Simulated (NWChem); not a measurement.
# C2H4O (oxirane): BP86/cc-pVDZ

We compute the energy of C2H4O (oxirane). 

Program for the calculation: NWChem 7.3.0.

8 further runs of the same task are left out: 8 set aside as unsound or not needed.

**The experiment to reproduce.**

NIST CCCBDB quotes, for the gas: dipole moment 1.89 D.

The runs below are set against these values where they give the same quantity.

### Step 1. The system as given

C2H4O has 7 atoms, charge 0, and is taken as a singlet. As SMILES, `C1CO1`. The shape is that of a PBE0-D4/def2-TZVP optimisation.

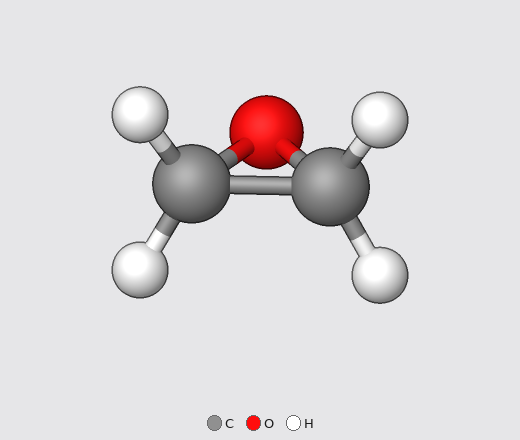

The structure, seen from a chosen angle (carbon grey, oxygen red, hydrogen white).

### Step 2. A single-point energy at BP86/cc-pVDZ

File nw.xyz:

```xyz
7
C2H4O energy
C     -0.604500    -0.272900    -0.303700
C      0.650000     0.164200     0.297000
O     -0.339900     1.100600    -0.086300
H     -0.619200    -0.584700    -1.344900
H     -1.378400    -0.703100     0.326900
H      0.797000     0.054800     1.368500
H      1.556200     0.173200    -0.303300
```

File nw.nw:

```
start nw
title "C2H4O energy"
memory total 2200 mb
geometry units angstroms noautosym nocenter noautoz
 load format xyz nw.xyz
end
basis "ao basis" spherical bse
 * library cc-pVDZ
end
dft
 xc becke88 perdew86
 mult 1
 grid fine
 convergence energy 0.0001
 iterations 100
 mulliken
 noprint "final vectors analysis"
end
task dft
```

Launch:

```sh
$ nwchem nw.nw > nw.out
```

The program printed:

```text
[...]
          Wavefunction type:  closed shell.
          No. of atoms     :     7
          No. of electrons :    24
[...]
          Charge           :     0
          Spin multiplicity:     1
[...]
          AO basis - number of functions:    62
[...]
              XC Information
              --------------
                    Becke 1988 Exchange Functional  1.000
                Perdew 1981 Correlation Functional  1.000 local
                Perdew 1986 Correlation Functional  1.000 non-local
[...]
 d= 0,ls=0.0,diis     1   -153.7354592324 -2.29D+02  1.79D-02  4.97D-01     1.1
[...]
 d= 0,ls=0.0,diis     7   -153.7921240145  1.93D-09  4.90D-06  3.81D-08     5.7
         Total DFT energy =     -153.792124014485
      One electron energy =     -358.043159034711
           Coulomb energy =      149.484682855777
    Exchange-Corr. energy =      -20.941051417131
 Nuclear repulsion energy =       75.707403581580
[...]
      Total Density - Mulliken Population Analysis
     ---------------------------------------------
    Atom       Charge   Shell Charges
 -----------   ------   -------------------------------------------------------
    1 C    6     5.95   2.01  0.67  0.39  2.09  0.68  0.10
    2 C    6     5.95   2.01  0.67  0.39  2.09  0.68  0.10
    3 O    8     8.25   2.01  0.86  0.95  2.79  1.61  0.02
    4 H    1     0.96   0.76  0.18  0.03
    5 H    1     0.96   0.76  0.18  0.03
    6 H    1     0.96   0.76  0.18  0.03
    7 H    1     0.96   0.76  0.18  0.03
[...]
```

Run time: 6.6 s. Hardware: 1 thread of Intel Xeon Platinum 8488C (Sapphire Rapids), shared host; peak memory 0.11 GiB.

### Step 3. What came out

Level: BP86/cc-pVDZ.

```
     quantity          value
 total energy  -153.79212 Eh
dipole moment         1.64 D
```

In words: The measured dipole moment is 1.89 D (NIST CCCBDB); the computed value is 0.25 D (13 %) too low.
